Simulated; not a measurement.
# Angle-resolved view of the (110) face of fcc Al (12-atom slab), part 2 of 3

How far below the vacuum do the levels of the (110) face of fcc Al (12-atom slab) lie, and where along the normal do they sit?

From the literature, measured:
- Work function, clean Al(110): 4.28 eV (quoted literature experimental value). Quoted in “Microstructure, Corrosion and Mechanical Properties of TiC Particles/Al-5Mg Composite Fillers for Tungsten Arc Welding of 5083 Aluminum Alloy”, 2019, pmc:6766326.

DFT, PBEsol, plane-wave PAW, default files, scalar-relativistic.

So far, work function, upper face (eV): step 2 (relaxing the atoms) 4.06.

### Step 3. Bands by layer

The main run: bands along the zone's path, each state's share in the top and middle regions, the DOS and the planar potential.

input.yaml reads:

```yaml
crystal:
  lattice:
    - [4.04961, 0.0, 0.0]
    - [0.0, 2.8635066922, 0.0]
    - [0.0, 0.0, 31.7492868069]
  atoms:
    - { symbol: Al, position: [1.0, 0.0, 0.7444197556] }
    - { symbol: Al, position: [0.5, 0.5, 0.7043843988] }
    - { symbol: Al, position: [1.0, 0.0, 0.6571509471] }
    - { symbol: Al, position: [0.5, 0.5, 0.6131783168] }
    - { symbol: Al, position: [1.0, 0.0, 0.56764341] }
    - { symbol: Al, position: [0.5, 0.5, 0.522547803] }
    - { symbol: Al, position: [1.0, 0.0, 0.477452197] }
    - { symbol: Al, position: [0.5, 0.5, 0.43235659] }
    - { symbol: Al, position: [1.0, 0.0, 0.3868216832] }
    - { symbol: Al, position: [0.5, 0.5, 0.3428490529] }
    - { symbol: Al, position: [1.0, 0.0, 0.2956156012] }
    - { symbol: Al, position: [0.5, 0.5, 0.2555802444] }
kpoints:
  mp_grid: { grid: [10, 14, 1] }
scf:
  occupations: { method: fermi_dirac, width: 0.05 }
  n_extra_bands: 13
hamiltonian:
  xc: pbesol
  pseudopotentials: { kind: paw }
output:
  forces: true
  write_potential: true
  volumetric_format: []
  efg: { contact_densities: true }
  dos:
    projected: true
    de: 0.05
    e_range: [-30, 12]
    method: { smearing: { sigma: 0.15, scheme: gaussian } }
  eigenstates:
    kpoints:
      - [0.5, 0.0, 0.0]
      - [0.4375, 0.0, 0.0]
      - [0.375, 0.0, 0.0]
      - [0.3125, 0.0, 0.0]
      - [0.25, 0.0, 0.0]
      - [0.1875, 0.0, 0.0]
      # [... 28 more points ...]
      - [0.5, 0.1, 0.0]
      - [0.5, 0.05, 0.0]
    e_range: [-8.0, 4.0]
    unfold:
      supercell_matrix: [[1, 0, 0], [0, 1, 0], [0, 0, 1]]
      layers:
        axis: 3
        edges: [0.129593, 0.319233, 0.436346, 0.563654, 0.680766, 0.870406]
```

Started as:

```
$ dft run input.yaml --threads 4 --pin off --max-ram 10240MiB --backend cpu --events-out ev --progress --plain --runs-dir out
```

Numbers of over 12 decimals in the logs are rounded to 6 here.

Output:

```text
[...]
Crystal: 12 atoms, lattice volume = 368.167 Å³
Basis set: ecut = 420 eV, 7227 PW (Γ), exchange–correlation on 60×40×432 points (8 copies of the dense FFT grid, shifted against one another)
Bands: 31, of which v1, the nominal top of the filled ones, is band 18 counted from 1 (17 counted from 0)
Symmetry: 8 space group operations
[...]
k-points: 48 of 140
[...]
SCF iter   1: F=—  HF=-6292.871558 eV  |F-HF|=—  |Δ(HF+E_count)|=         —  Δρ=1.07e-3  dr2=1.26e-2  ethr=1.77e-3  ⟨swp⟩=10.9  Hψ=10107  notcnv=0  defer=49
[...]
SCF iter   6: F=-6292.873477 eV  HF=-6292.873477 eV  |F-HF|=7.95e-9  |Δ(HF+E_count)|=   9.86e-8  Δρ=7.74e-7  dr2=4.51e-9  ethr=2.78e-10  ⟨swp⟩=26.4  Hψ=14055  notcnv=0
SCF 1 converged in 6 iterations: F = -6292.873477 eV  dr2 = 4.51e-9
[...]
NSCF: frozen V_eff on 36 k-points
WARN: The output density's exchange-correlation potential varies sharply where the density is thin. Do not read a vacuum level from v_tot or v_xc, or from such a field of the output density. On a cell that repeats whose density bears no net charge and no dipole along the vacuum's axis use v_es (v_loc + v_h of the components); under efield.dipole_correction with no amplitude use v_es + v_field, which holds any externa [...]
SCF converged after 6 iterations
Free energy (F): -6292.873477 eV
[...]
Internal energy: -6292.826737 eV  (E = F + TS)
E sigma→0 (E₀):  -6292.850107 eV
Entropy (-TS):   -0.046740 eV (-3.895 meV/atom)
Fermi energy:    2.408325 eV
[...]
--- Forces (eV/Å), atoms counted from 1 ---
  atom   1  Al     0.00000000     0.00000000     0.00549950
  atom   2  Al     0.00000000     0.00000000    -0.07033056
  atom   3  Al     0.00000000     0.00000000    -0.01684132
  atom   4  Al     0.00000000     0.00000000     0.00735491
  atom   5  Al     0.00000000     0.00000000    -0.04652187
  atom   6  Al     0.00000000     0.00000000    -0.01607327
  atom   7  Al     0.00000000     0.00000000     0.01607327
  atom   8  Al     0.00000000     0.00000000     0.04652187
  atom   9  Al     0.00000000     0.00000000    -0.00735491
  atom  10  Al     0.00000000     0.00000000     0.01684132
  atom  11  Al     0.00000000     0.00000000     0.07033056
  atom  12  Al     0.00000000     0.00000000    -0.00549950
  max |Σ_I F_I| component: 7.81e-18 eV/Å
--- PAW observables at the nuclei: V_zz in 10²¹ V/m², potentials from the cell's mean, atoms counted from 1 ---
  atom   1  Al V_zz =    +1.120568   η = 0.4855   by run symmetry: allowed
            electrostatic potential = -1223.035696 V   contact ρ = 10048.204527 e/Å³
  atom   2  Al V_zz =    -0.750540   η = 0.8494   by run symmetry: allowed
            electrostatic potential = -1223.050198 V   contact ρ = 10045.805555 e/Å³
  atom   3  Al V_zz =    -0.687213   η = 0.0991   by run symmetry: allowed
            electrostatic potential = -1223.119536 V   contact ρ = 10045.465021 e/Å³
  atom   4  Al V_zz =    +0.221718   η = 0.5514   by run symmetry: allowed
            electrostatic potential = -1223.088637 V   contact ρ = 10045.426295 e/Å³
  atom   5  Al V_zz =    -0.070968   η = 0.0406   by run symmetry: allowed
            electrostatic potential = -1223.062359 V   contact ρ = 10045.491183 e/Å³
  atom   6  Al V_zz =    +0.202127   η = 0.1389   by run symmetry: allowed
            electrostatic potential = -1223.060516 V   contact ρ = 10045.531708 e/Å³
  atom   7  Al V_zz =    +0.202127   η = 0.1389   by run symmetry: allowed
            electrostatic potential = -1223.060516 V   contact ρ = 10045.531708 e/Å³
  atom   8  Al V_zz =    -0.070968   η = 0.0406   by run symmetry: allowed
            electrostatic potential = -1223.062359 V   contact ρ = 10045.491183 e/Å³
  atom   9  Al V_zz =    +0.221718   η = 0.5514   by run symmetry: allowed
            electrostatic potential = -1223.088637 V   contact ρ = 10045.426295 e/Å³
  atom  10  Al V_zz =    -0.687213   η = 0.0991   by run symmetry: allowed
            electrostatic potential = -1223.119536 V   contact ρ = 10045.465021 e/Å³
  atom  11  Al V_zz =    -0.750540   η = 0.8494   by run symmetry: allowed
            electrostatic potential = -1223.050198 V   contact ρ = 10045.805555 e/Å³
  atom  12  Al V_zz =    +1.120568   η = 0.4855   by run symmetry: allowed
            electrostatic potential = -1223.035696 V   contact ρ = 10048.204527 e/Å³
--- Band table (eV; the first three rows and the last of 48) ---
  k-point 0: bands = [... 14 lower, 1.1345, 1.2205, 1.7874, 1.9956, 2.3911, 2.9049, 3.1727, 3.5573, ... 9 higher]
  k-point 1: bands = [... 14 lower, 1.2157, 1.3087, 1.8735, 2.0798, 2.4728, 2.9764, 3.2570, 3.6377, ... 9 higher]
  k-point 2: bands = [... 14 lower, 1.4502, 1.5684, 2.1249, 2.3322, 2.6955, 3.1430, 3.5098, 3.8095, ... 9 higher]
  k-point 47: bands = [... 14 lower, -0.2690, -0.2690, 0.3066, 0.3066, 0.6762, 0.6762, 1.3418, 1.3418, ... 9 higher]
```

The job ended after 26 s (4 threads of AMD EPYC 7R13 (Zen 3), shared host; peak memory 1 GiB; 97 s of CPU time).

Reading the cycles: dr2 is the Hartree energy of the density residual (eV), the measure of convergence; HF is the Harris–Foulkes estimate of the energy, which meets the free energy F at convergence.

This step gave:

| Item | Value |
| --- | --- |
| free energy | -6292.8735 eV |
| energy at zero smearing | -6292.8501 eV |
| smearing term TS | 0.04674 eV |
| Fermi energy | 2.408 eV |
| zero of energy | Fermi level |
| share of occupied states in no projected shell | 0.0152 of the occupied states in the window |
| DOS at the Fermi level | 5.768 states/eV/cell |
| work function, upper face | 4.090 eV |
| work function, lower face | 4.090 eV |

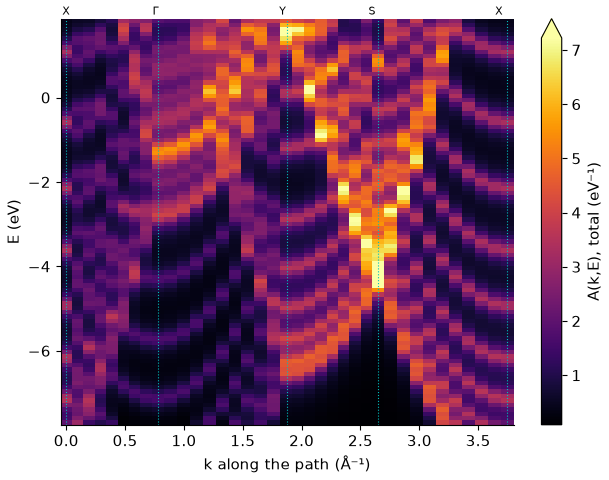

A(k,E), total over k along the path and E. Zero: Fermi level.

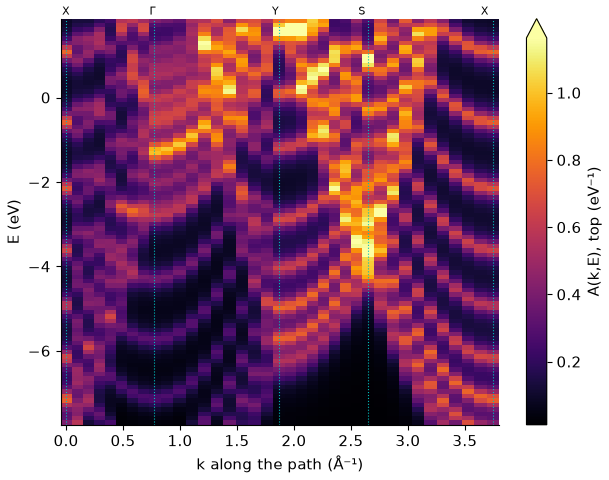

A(k,E), top over k along the path and E. Zero: Fermi level.

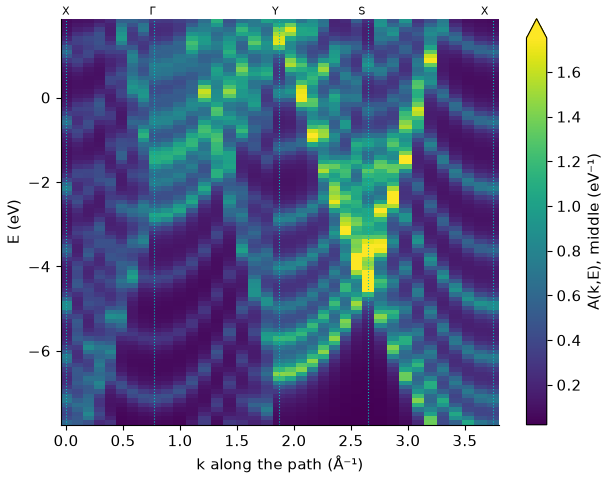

A(k,E), middle over k along the path and E. Zero: Fermi level.

Peaks of A(k,E) at the labelled points: for each region the eleven nearest the zero at most, each over 6 % of that point's highest, and the highest may be left out; weight and spread sum the levels within three half widths or 0.3 eV, so near peaks share levels. Peaks of the spectral function, the first 40 of 99 rows:

```tsv
point	weight on	E (eV)	A (1/eV)	weight near the peak	rms spread of levels (eV)
X	total	-7.14	3.564	2	0
X	total	-6.16	3.467	2	0
X	total	-4.92	3.398	2	0
X	total	-3.6	3.367	2	0
X	total	-2.14	3.339	2	0
X	total	-0.58	3.319	2	0
X	total	1.08	3.298	2	0
X	top	-7.14	0.767	0.435	0
X	top	-6.16	0.662	0.38	0
X	top	-4.92	0.586	0.342	0
X	top	-3.6	0.643	0.381	0
X	top	-2.14	0.708	0.425	0
X	top	-0.58	0.746	0.45	0
X	top	1.08	0.764	0.464	0
X	middle	-7.14	0.722	0.389	0
X	middle	-6.16	0.74	0.424	0
X	middle	-4.92	0.897	0.537	0
X	middle	-3.6	0.573	0.332	0
X	middle	-2.14	0.744	0.449	0
X	middle	-0.58	0.646	0.388	0
X	middle	1.08	0.605	0.366	0
Γ	total	-4.3	1.775	1	0
Γ	total	-2.8	4.048	3	0.133
Γ	total	-2.02	2.659	3	0.41
Γ	total	-1.28	5.584	4	0.127
Γ	total	-0.52	3.343	3	0.25
Γ	total	-0.04	2.683	4	0.426
Γ	total	0.54	2.872	3	0.324
Γ	total	0.74	2.907	3	0.268
Γ	total	1.12	2.458	2	0.192
Γ	top	-4.3	0.388	0.224	0
Γ	top	-2.8	0.602	0.427	0.128
Γ	top	-2.02	0.485	0.383	0.32
Γ	top	-1.28	1.023	0.633	0.079
Γ	top	-0.5	0.659	0.66	0.259
Γ	top	-0.02	0.627	0.656	0.352
Γ	top	0.52	0.548	0.618	0.328
Γ	top	1.12	0.448	0.335	0.192
Γ	middle	-5.74	0.294	0.167	0
Γ	middle	-4.3	0.388	0.218	0
```

The DOS has structure finer than the step of the table below, so its rows give means over 1 eV, whole bins alone (the curve runs from -12.8 to 1.98 eV). Peaks (eV: height): total -3.6: 5.37, -2.7: 5.31, -2.2: 5.28, -1.5: 5.27, -0.8: 5.91, 0.2: 6.30, 1.6: 6.99; Al 3p -3.6: 3.74, -2.7: 3.84, -2.2: 3.90, -1.5: 3.82, -0.8: 4.06, 0.2: 3.97, 1.6: 4.45; Al 3s -4.8: 1.54, -3.6: 1.57, -2.7: 1.38, -2.2: 1.30, -0.8: 1.63, 0.1: 1.98, 1.6: 1.92.

Table of DOS by E, zero at the Fermi level; means over each step; values in states/eV/cell:

```tsv
E (eV)	total	Al 3p	Al 3s
-12	0	0	0
-11	0.340	0.0990	0.241
-10	1.28	0.649	0.633
-9	1.94	1.19	0.753
-8	2.48	1.60	0.870
-7	2.79	1.84	0.942
-6	3.22	2.13	1.07
-5	3.66	2.43	1.21
-4	4.12	2.77	1.31
-3	4.39	3.10	1.23
-2	4.60	3.39	1.13
-1	4.75	3.24	1.34
0	5.39	3.48	1.62
1	5.23	3.43	1.46
```

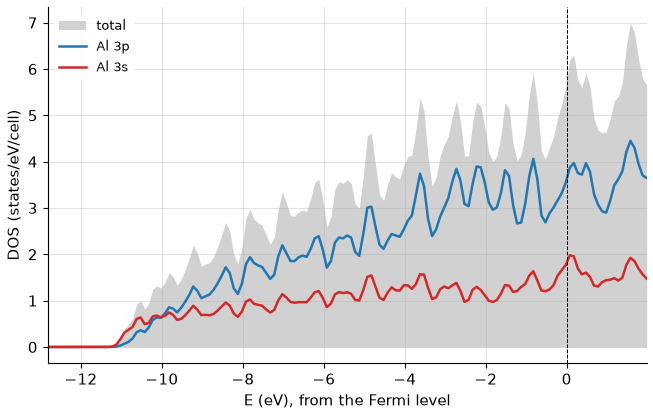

DOS, plotted against E.

This run's widths, added to any smearing of the DOS itself: Gaussian 0.35 eV, Lorentzian 0.1 eV plus 0.05 an eV of depth. The intensity by binding energy, zero at the Fermi level; values in % of the maximum within 13 eV:

```tsv
binding energy (eV)	21.2 eV	60 eV	250 eV	1486.7 eV	5950 eV
-1	2.39	2.32	2.36	2.42	2.44
0	56.0	54.4	55.1	57.8	58.8
1	96.9	97.0	96.9	97.2	97.4
2	87.6	90.9	89.8	83.6	81.1
3	89.5	88.4	89.4	88.8	88.3
4	85.1	79.9	83.2	87.9	89.3
5	79.0	71.9	76.6	82.7	84.5
6	68.0	61.3	65.8	71.3	72.9
7	60.9	54.2	58.6	64.4	66.1
8	51.7	44.8	49.4	55.6	57.5
9	42.3	34.8	39.6	47.0	49.4
10	31.1	23.0	27.9	36.9	40.1
11	12.1	7.97	10.4	15.4	17.3
12	-	2.09	2.52	3.32	3.60
```

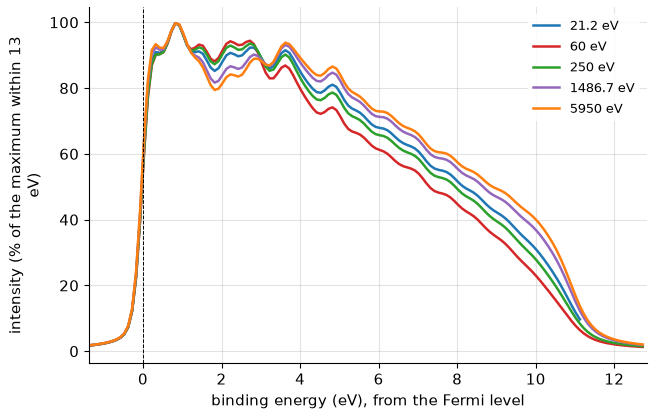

Intensity against binding energy.

Maxima picked by a test of local sharpness, so broad peaks and shoulders can be missing; peaks within 0.45 eV of a curve's cut are left out. Valence peaks, by row:

```tsv
photon energy (eV)	binding energy (eV)	height (% of the maximum within 13 eV)	main shell	its share (%)
21.2	4.85	81.05	Al 3s	64.42
21.2	3.65	91.52	Al 3s	61.63
21.2	2.8	92.48	Al 3s	57.58
21.2	2.25	90.73	Al 3s	54.32
21.2	0.85	100	Al 3s	59.31
60	4.8	74.17	Al 3p	55.72
60	3.6	86.91	Al 3p	58.96
60	2.7	94.46	Al 3p	64.43
60	2.25	94.25	Al 3p	67.73
60	1.45	93.35	Al 3p	66.74
60	0.85	100	Al 3p	63.35
250	4.8	78.65	Al 3s	52.87
250	3.6	90.21	Al 3p	50.22
250	2.75	93.61	Al 3p	54.85
250	2.2	92.96	Al 3p	58.07
250	1.45	92.48	Al 3p	56.05
250	0.85	100	Al 3p	52.87
1487	4.85	84.73	Al 3s	84.26
1487	3.65	93.18	Al 3s	82.64
1487	2.85	90.24	Al 3s	80.48
1487	2.25	86.68	Al 3s	78.32
1487	0.85	100	Al 3s	81.59
1487	0.3	92.45	Al 3s	82.91
5950	4.85	86.6	Al 3s	95.64
5950	3.65	93.88	Al 3s	95.12
5950	2.85	89.07	Al 3s	94.42
5950	2.25	84.22	Al 3s	93.71
5950	0.85	100	Al 3s	94.81
5950	0.3	93.49	Al 3s	95.24
```

The planar mean, electrostatic potential oscillates, so the rows of the table below give means over windows of 1.47 Å about each position, cut where the curve ends. Its maxima inside the range that stand out by 2 % of the span (Å: eV): 9.6: -4.25, 10.9: -4.14, 12.3: -4.20, 13.7: -4.15, 15.1: -4.15, 16.6: -4.15, 18.1: -4.15, 19.4: -4.20, 20.9: -4.14, 22.2: -4.25. Its minima: 8.8: -6.26, 10.1: -4.59, 11.6: -5.40, 12.9: -4.99, 14.4: -5.13, 15.9: -5.12, 17.3: -5.13, 18.8: -4.99, 20.1: -5.40, 21.6: -4.59, 22.9: -6.26.

From the Fermi level. The planar mean, electrostatic potential by z; means over each step:

```tsv
z (Å)	planar mean, electrostatic potential (eV)
0.73	4.09
2.21	4.09
3.68	4.09
5.15	4.05
6.62	2.77
8.09	-3.97
9.55	-4.73
11.03	-4.64
12.50	-4.63
13.97	-4.61
15.44	-4.61
16.91	-4.61
18.38	-4.56
19.85	-4.74
21.32	-4.39
22.79	-5.15
24.26	-1.13
25.73	3.77
27.20	4.08
28.67	4.09
30.14	4.09
```

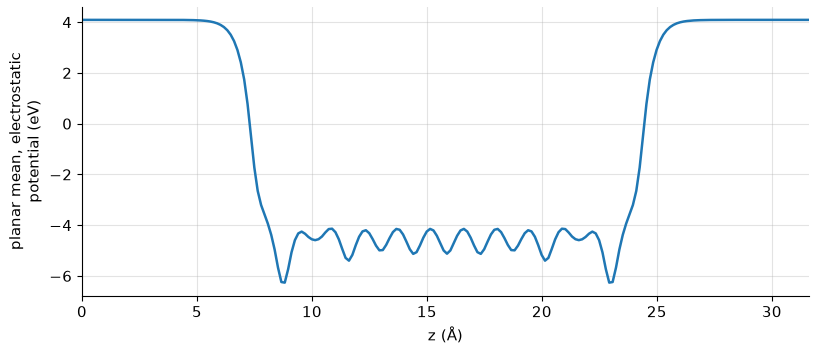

Planar mean, electrostatic potential against z.

(Part 2 of 3 ends here.)

[Logs are printed without paths, hosts, clocks, repeated set-up lines and the standing remarks that a program may print on its own settings, such as how far it seeks lower states.]

[Hosts, paths, dates, database ids (printed as entryN), source tags and the programs' standing remarks are cut or masked in the printed files.]

[Maps of the electrostatic potential energy from the program leave out the sawtooth potential of an applied field or a dipole correction, so their vacuum need not be flat; work functions include it.]
